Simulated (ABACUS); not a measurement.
## Band-structure run of V

- system: V (1 atom in the cell)
- method: Kohn-Sham DFT of a periodic cell, TPSS, SG15 ONCV 1.2 PBE, spin-polarised (ABACUS 3.10.1)

The structure derives from an entry of the Crystallography Open Database. It belongs to a series of runs on one base structure; here: bands on the converged density.

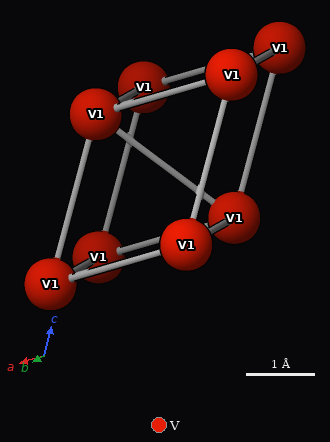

The input geometry (ball-and-stick view of the cell of the calculation, seen at an oblique angle; atoms are numbered from 1 in the order of the input).

**Input**
```
INPUT_PARAMETERS
suffix              V
calculation         nscf
basis_type          pw
pseudo_dir          ./
symmetry            -1
dft_functional      MGGA_X_TPSS+MGGA_C_TPSS
ecutwfc             97.0
pseudo_rcut         10
nspin               2
nbands              18
ks_solver           dav
smearing_method     fd
smearing_sigma      0.00367493
scf_thr             1e-08
scf_nmax            100
mixing_type         broyden
mixing_beta         0.4
mixing_tau          1
init_chg            file
pw_diag_thr         1e-07
out_band            1
kpar                4
```

**File STRU**
```
ATOMIC_SPECIES
V 50.9415 V_ONCV_PBE-1.2.upf

LATTICE_CONSTANT
1.8897261246

LATTICE_VECTORS
-1.5143500000 1.5143500000 1.5143500000
1.5143500000 -1.5143500000 1.5143500000
1.5143500000 1.5143500000 -1.5143500000

ATOMIC_POSITIONS
Direct

V
0.0
1
0.0000000000 0.0000000000 0.0000000000 1 1 1 mag 2
```

**File KPT**
```
K_POINTS
8
Line
0.00000000 0.00000000 0.00000000 10 // G
0.50000000 -0.50000000 0.50000000 10 // H
0.00000000 0.00000000 0.50000000 10 // N
0.00000000 0.00000000 0.00000000 10 // G
0.25000000 0.25000000 0.25000000 10 // P
0.50000000 -0.50000000 0.50000000 1 // H
0.25000000 0.25000000 0.25000000 10 // P
0.00000000 0.00000000 0.50000000 1 // N
```

Launched with:
```bash
OMP_NUM_THREADS=1 mpirun -np 4 abacus > log
```

**What the program printed**
```
ABACUS v3.10.1

               Atomic-orbital Based Ab-initio Computation at UStc

 ------------------------------------------------------------------------------------

 READING GENERAL INFORMATION
                           global_out_dir = OUT.V/
                           global_in_card = INPUT
                               pseudo_dir = ./
                              orbital_dir =
                                    DSIZE = 4
                                    GSIZE = 1

 READING UNITCELL INFORMATION
                                    ntype = 1
                  lattice constant (Bohr) = 1.88973
              lattice constant (Angstrom) = 1

 READING ATOM TYPE 1
                               atom label = V
                      L=0, number of zeta = 1
                      L=1, number of zeta = 1
                      L=2, number of zeta = 1
             number of atom for this type = 1
               magnetization of element 1 = 2

                        TOTAL ATOM NUMBER = 1
DIRECT COORDINATES
    atom                   x                   y                   z     mag                  vx                  vy                  vz
taud_V1            0.0000000000        0.0000000000        0.0000000000  2.0000        0.0000000000        0.0000000000        0.0000000000

                          Volume (Bohr^3) = 93.7423
                             Volume (A^3) = 13.8912

 Lattice vectors: (Cartesian coordinate: in unit of a_0)
             -1.51435            +1.51435            +1.51435
             +1.51435            -1.51435            +1.51435
             +1.51435            +1.51435            -1.51435
 Reciprocal vectors: (Cartesian coordinate: in unit of 2 pi/a_0)
                   +0           +0.330175           +0.330175
            +0.330175                  +0           +0.330175
            +0.330175           +0.330175                  +0
 The esolver type has been set to : ksdft_pw

                PAO radial cut off (Bohr) = 10

 Read in pseudopotential file is V_ONCV_PBE-1.2.upf
                     pseudopotential type = NC
          exchange-correlation functional = PBE
                 nonlocal core correction = 0
                        valence electrons = 13
                                     lmax = 2
                           number of zeta = 0
                     number of projectors = 6
                           L of projector = 0
                           L of projector = 0
                           L of projector = 1
                           L of projector = 1
                           L of projector = 2
                           L of projector = 2
 XC functional updated to : MGGA_X_TPSS+MGGA_C_TPSS
          exchange-correlation functional = MGGA_X_TPSS+MGGA_C_TPSS
     initial pseudo atomic orbital number = 0
 The readin total magnetization is 2

 SETUP THE ELECTRONS NUMBER
             electron number of element V = 13
       total electron number of element V = 13
            AUTOSET number of electrons:  = 13
                           occupied bands = 7
                                   NBANDS = 18
                                   NLOCAL = 9

%%%%%%%%%%%%%%%%%%%%%%%%%%%%%%%%%%%%%%%%%%%%%%%%%%%%%%%%%%%%%%%%%%%%%%%%%%%%%%%%%%%%%%%%%%%%%%%%%%%%%%%%%%
 Warning: the number of valence electrons in pseudopotential > 5 for V: [Ar] 3d3 4s2
 Pseudopotentials with additional electrons can yield (more) accurate outcomes, but may be less efficient.
 If you're confident that your chosen pseudopotential is appropriate, you can safely ignore this warning.
%%%%%%%%%%%%%%%%%%%%%%%%%%%%%%%%%%%%%%%%%%%%%%%%%%%%%%%%%%%%%%%%%%%%%%%%%%%%%%%%%%%%%%%%%%%%%%%%%%%%%%%%%%

 SETUP THE PLANE WAVE BASIS
 energy cutoff for charge/potential (unit:Ry) = 388
            fft grid for charge/potential = [ 32, 32, 32 ]
                        fft grid division = [ 1, 1, 1 ]
        big fft grid for charge/potential = [ 32, 32, 32 ]
                                     nbxx = 32768
                                     nrxx = 32768

 SETUP PLANE WAVES FOR CHARGE/POTENTIAL
                    number of plane waves = 12017
                         number of sticks = 709

 PARALLEL PW FOR CHARGE/POTENTIAL
     PROC   COLUMNS(POT)             PW
        1            709          12017
 --------------- sum -------------------
        1            709          12017
                            number of |g| = 149
                                  max |g| = 34.8849
                                  min |g| = 0

----------- Double Check Mixing Parameters Begin ------------
mixing_type: broyden
mixing_beta: 0.4
mixing_gg0: 1
mixing_gg0_min: 0.1
mixing_beta_mag: 1.6
mixing_gg0_mag: 0
mixing_ndim: 8
----------- Double Check Mixing Parameters End ------------

 SETUP K-POINTS
                                    nspin = 2
                                   nkstot = 62
K-POINTS DIRECT COORDINATES
 KPOINTS    DIRECT_X    DIRECT_Y    DIRECT_Z  WEIGHT
       1  0.00000000  0.00000000  0.00000000  1.0000
       2  0.05000000 -0.05000000  0.05000000  1.0000
       3  0.10000000 -0.10000000  0.10000000  1.0000
       4  0.15000000 -0.15000000  0.15000000  1.0000
       5  0.20000000 -0.20000000  0.20000000  1.0000
       6  0.25000000 -0.25000000  0.25000000  1.0000
       7  0.30000000 -0.30000000  0.30000000  1.0000
       8  0.35000000 -0.35000000  0.35000000  1.0000
       9  0.40000000 -0.40000000  0.40000000  1.0000
      10  0.45000000 -0.45000000  0.45000000  1.0000
      11  0.50000000 -0.50000000  0.50000000  1.0000
      12  0.45000000 -0.45000000  0.50000000  1.0000
      13  0.40000000 -0.40000000  0.50000000  1.0000
      14  0.35000000 -0.35000000  0.50000000  1.0000
      15  0.30000000 -0.30000000  0.50000000  1.0000
      16  0.25000000 -0.25000000  0.50000000  1.0000
      17  0.20000000 -0.20000000  0.50000000  1.0000
      18  0.15000000 -0.15000000  0.50000000  1.0000
      19  0.10000000 -0.10000000  0.50000000  1.0000
      20  0.05000000 -0.05000000  0.50000000  1.0000
      21  0.00000000  0.00000000  0.50000000  1.0000
      22  0.00000000  0.00000000  0.45000000  1.0000
      23  0.00000000  0.00000000  0.40000000  1.0000
      24  0.00000000  0.00000000  0.35000000  1.0000
      25  0.00000000  0.00000000  0.30000000  1.0000
      26  0.00000000  0.00000000  0.25000000  1.0000
      27  0.00000000  0.00000000  0.20000000  1.0000
      28  0.00000000  0.00000000  0.15000000  1.0000
      29  0.00000000  0.00000000  0.10000000  1.0000
      30  0.00000000  0.00000000  0.05000000  1.0000
[... 32 further k points ...]

           k-point number in this process = 16
       minimum distributed K point number = 15
                             nks(nspin=2) = 32
                          nkstot(nspin=2) = 124

[... K-POINTS CARTESIAN COORDINATES: 32 rows ...]

[... K-POINTS DIRECT COORDINATES: 32 rows ...]

 SETUP PLANE WAVES FOR WAVE FUNCTIONS
     energy cutoff for wavefunc (unit:Ry) = 97
              fft grid for wave functions = [ 32, 32, 32 ]
                    number of plane waves = 2093
                         number of sticks = 219

 PARALLEL PW FOR WAVE FUNCTIONS
     PROC   COLUMNS(POT)             PW
        1            219           2093
 --------------- sum -------------------
        1            219           2093

 SETUP NONLOCAL PSEUDOPOTENTIALS IN PLANE WAVE BASIS
 V non-local projectors:
 projector 1 L=0
 projector 2 L=0
 projector 3 L=1
 projector 4 L=1
 projector 5 L=2
 projector 6 L=2
      TOTAL NUMBER OF NONLOCAL PROJECTORS = 18

 Init Non-Local PseudoPotential table :
 Init Non-Local-Pseudopotential done.

                                     npwx = 1522

 -------------------------------------------
 NONSELF-CONSISTENT
 -------------------------------------------
                                 init_chg = file
 try to read charge from file
 Read in the charge density: OUT.V//V-CHARGE-DENSITY.restart
 try to read kinetic energy density from file
 Read in the kinetic energy density: OUT.V//V-TAU-DENSITY.restart

 PW ALGORITHM --------------- ION=   1  ELEC=   1--------------------------------
 k(1/124) Iter steps (avg)=19 threshold=1e-07
 k(2/124) Iter steps (avg)=12 threshold=1e-07
 k(3/124) Iter steps (avg)=13 threshold=1e-07
 k(4/124) Iter steps (avg)=18 threshold=1e-07
 k(5/124) Iter steps (avg)=19 threshold=1e-07
 k(6/124) Iter steps (avg)=11 threshold=1e-07
 k(7/124) Iter steps (avg)=11 threshold=1e-07
 k(8/124) Iter steps (avg)=12 threshold=1e-07
 k(9/124) Iter steps (avg)=15 threshold=1e-07
 k(10/124) Iter steps (avg)=18 threshold=1e-07
 k(11/124) Iter steps (avg)=21 threshold=1e-07
 k(12/124) Iter steps (avg)=18 threshold=1e-07
 k(13/124) Iter steps (avg)=16 threshold=1e-07
 k(14/124) Iter steps (avg)=15 threshold=1e-07
 k(15/124) Iter steps (avg)=16 threshold=1e-07
 k(16/124) Iter steps (avg)=18 threshold=1e-07
 k(17/124) Iter steps (avg)=17 threshold=1e-07
 k(18/124) Iter steps (avg)=16 threshold=1e-07
 k(19/124) Iter steps (avg)=13 threshold=1e-07
 k(20/124) Iter steps (avg)=19 threshold=1e-07
 k(21/124) Iter steps (avg)=19 threshold=1e-07
 k(22/124) Iter steps (avg)=12 threshold=1e-07
 k(23/124) Iter steps (avg)=12 threshold=1e-07
 k(24/124) Iter steps (avg)=11 threshold=1e-07
 k(25/124) Iter steps (avg)=16 threshold=1e-07
 k(26/124) Iter steps (avg)=17 threshold=1e-07
 k(27/124) Iter steps (avg)=15 threshold=1e-07
 k(28/124) Iter steps (avg)=20 threshold=1e-07
 k(29/124) Iter steps (avg)=16 threshold=1e-07
 k(30/124) Iter steps (avg)=16 threshold=1e-07
 k(31/124) Iter steps (avg)=16 threshold=1e-07
 k(32/124) Iter steps (avg)=17 threshold=1e-07
[... levels at 32 k points of this process ...]

          total magnetism (Bohr mag/cell) = 0.157859
       absolute magnetism (Bohr mag/cell) = 0.157878
                        nelec for spin up = 6.57893
                      nelec for spin down = 6.42107

 Density error is 0.00000000000
                          Error Threshold = 1.00000000000e-07
----------------------------------------------------------
     Energy           Rydberg                 eV
----------------------------------------------------------
 E_KohnSham     -142.2403755165      -1935.2795926843
 E_KS(sigma->0) -142.2397028297      -1935.2704403105
 E_Harris       -142.2403755165      -1935.2795926843
 E_band         -11.3880888686       -154.9428979437
 E_one_elec     -46.6588883708       -634.8267441882
 E_Hartree      28.7515063444        391.1843123666
 E_xc           -16.8729695660       -229.5685282780
 E_Ewald        -107.4586785505      -1462.0503278371
 E_entropy(-TS) -0.0013453737        -0.0183047476
 E_descf        0.0000000000         0.0000000000
 E_exx          0.0000000000         0.0000000000
 E_Fermi        1.2174313191         16.5640028636
----------------------------------------------------------

 charge density convergence is achieved
 final etot is -1935.2795927 eV
 EFERMI = 16.564002864 eV

 STATE ENERGY(eV) AND OCCUPATIONS    NSPIN == 2
SPIN UP :
 1/16 kpoint (Cartesian) = 0.0000 0.0000 0.0000 (1505 pws)
       1       -48.4117      0.0161290
       2       -21.4865      0.0161290
       3       -21.4865      0.0161290
       4       -21.4865      0.0161290
       5        9.52113      0.0161290
       6        16.4852      0.0133634
       7        16.4852      0.0133634
       8        16.4852      0.0133634
       9        18.5790    5.07546e-20
      10        18.5790    5.07546e-20
      11        36.4205        0.00000
      12        36.4205        0.00000
      13        36.4205        0.00000
      14        42.8660        0.00000
      15        42.8660        0.00000
      16        46.6808        0.00000
      17        46.6808        0.00000
      18        46.6808        0.00000

 2/16 kpoint (Cartesian) = 0.0000 0.033017 0.0000 (1505 pws)
       1       -48.4035      0.0161290
       2       -21.5148      0.0161290
       3       -21.4993      0.0161290
       4       -21.4993      0.0161290
       5        9.71687      0.0161290
       6        16.4722      0.0139110
       7        16.4722      0.0139110
       8        16.5555     0.00874655
       9        18.4209    1.19840e-18
      10        18.6380    1.55932e-20
      11        35.9004        0.00000
      12        36.5584        0.00000
      13        36.5584        0.00000
      14        41.7278        0.00000
      15        43.8916        0.00000
      16        45.1893        0.00000
      17        45.1893        0.00000
      18        46.6723        0.00000

 3/16 kpoint (Cartesian) = 0.0000 0.066035 0.0000 (1497 pws)
       1       -48.3798      0.0161290
       2       -21.5925      0.0161290
       3       -21.5366      0.0161290
       4       -21.5366      0.0161290
       5        10.2821      0.0161290
       6        16.4539      0.0145245
       7        16.4539      0.0145245
       8        16.7616    0.000304172
       9        17.9706    9.77041e-15
      10        18.8001    6.10022e-22
      11        34.9258        0.00000
      12        36.7567        0.00000
      13        36.7567        0.00000
      14        39.5267        0.00000
      15        43.7104        0.00000
      16        43.7104        0.00000
      17        46.3553        0.00000
      18        46.6548        0.00000

 4/16 kpoint (Cartesian) = 0.0000 0.099052 0.0000 (1505 pws)
       1       -48.3439      0.0161290
       2       -21.7005      0.0161290
       3       -21.5954      0.0161290
       4       -21.5954      0.0161290
       5        11.1478      0.0161290
       6        16.4818      0.0135164
       7        16.4818      0.0135164
       8        17.0889    4.44831e-07
       9        17.2948    7.24160e-09
      10        19.0280    6.39479e-24
      11        34.0599        0.00000
      12        36.3773        0.00000
      13        36.3773        0.00000
      14        37.3115        0.00000
      15        43.3031        0.00000
      16        43.3031        0.00000
      17        46.6515        0.00000
      18        49.6169        0.00000

 5/16 kpoint (Cartesian) = 0.0000 0.13207 0.0000 (1497 pws)
       1       -48.3003      0.0161290
       2       -21.8148      0.0161290
       3       -21.6709      0.0161290
       4       -21.6709      0.0161290
       5        12.1822      0.0161290
       6        16.4871      0.0132794
       7        16.6157     0.00423011
       8        16.6157     0.00423011
       9        17.5130    9.21663e-11
      10        19.2987    2.84680e-26
      11        33.4370        0.00000
      12        35.0754        0.00000
      13        35.0754        0.00000
      14        35.5051        0.00000
      15        44.2657        0.00000
      16        44.2657        0.00000
      17        46.6964        0.00000
      18        51.2366        0.00000

 6/16 kpoint (Cartesian) = 0.0000 0.16509 0.0000 (1513 pws)
       1       -48.2541      0.0161290
       2       -21.9140      0.0161290
       3       -21.7561      0.0161290
       4       -21.7561      0.0161290
       5        13.1568      0.0161290
       6        15.6456      0.0161290
       7        16.9031    1.82753e-05
       8        16.9031    1.82753e-05
       9        17.9993    5.50894e-15
      10        19.6922    1.08731e-29
      11        33.0389        0.00000
      12        33.2632        0.00000
      13        33.2632        0.00000
      14        34.3089        0.00000
      15        46.1179        0.00000
      16        46.1179        0.00000
      17        46.8282        0.00000
      18        49.3150        0.00000

[... levels at 26 further k points ...]

 --------------------------------------------
 !FINAL_ETOT_IS -1935.279592684335 eV
 --------------------------------------------

 Output bands in file: OUT.V/BANDS_1.dat

 Output bands in file: OUT.V/BANDS_2.dat
```

**Standard output**
```
ABACUS
v3.10.1

               Atomic-orbital Based Ab-initio Computation at UStc

 dft_functional readin is: MGGA_X_TPSS+MGGA_C_TPSS
 dft_functional in pseudopot file is: PBE
 Please make sure this is what you need

%%%%%%%%%%%%%%%%%%%%%%%%%%%%%%%%%%%%%%%%%%%%%%%%%%%%%%%%%%%%%%%%%%%%%%%%%%%%%%%%%%%%%%%%%%%%%%%%%%%%%%%%%
 Warning: the number of valence electrons in pseudopotential > 5 for V: [Ar] 3d3 4s2
 Pseudopotentials with additional electrons can yield (more) accurate outcomes, but may be less efficient.
 If you're confident that your chosen pseudopotential is appropriate, you can safely ignore this warning.
%%%%%%%%%%%%%%%%%%%%%%%%%%%%%%%%%%%%%%%%%%%%%%%%%%%%%%%%%%%%%%%%%%%%%%%%%%%%%%%%%%%%%%%%%%%%%%%%%%%%%%%%%

 UNIFORM GRID DIM        : 32 * 32 * 32
 UNIFORM GRID DIM(BIG)   : 32 * 32 * 32
func,idMGGA_X_TPSS 202
func,idMGGA_C_TPSS 231
 ---------------------------------------------------------
 ---------------------------------------------------------
 SPIN    KPOINTS         PROCESSORS  THREADS
 2       124             4           4
 ---------------------------------------------------------
 Use plane wave basis
 ---------------------------------------------------------
 ELEMENT NATOM       XC
 V       1
 ---------------------------------------------------------
 Initial plane wave basis and FFT box
 ---------------------------------------------------------
 -------------------------------------------
 NONSELF-CONSISTENT :
 -------------------------------------------
 START CHARGE      : file
 ITER      TMAG       AMAG        ETOT/eV          EDIFF/eV         DRHO         DKIN     TIME/s
 DA1      1.58e-01   1.58e-01  -1.93527959e+03   0.00000000e+00   0.0000e+00   0.0000e+00   5.93
```

**Key numbers**

- outcome: converged
- space group (tolerance 0.01 Å): Im-3m (229)
- electrons treated: 13
- Fermi energy of the self-consistent step: 16.169 eV
- net moment of the cell: 0.16 μB
- integrated absolute moment: 0.16 μB
- hardware: 4 threads of Intel Xeon (Granite Rapids), 192 GiB of memory available, shared host
- wall time: 6.3 s (CPU time 25 s)
- peak memory: 0.36 GiB
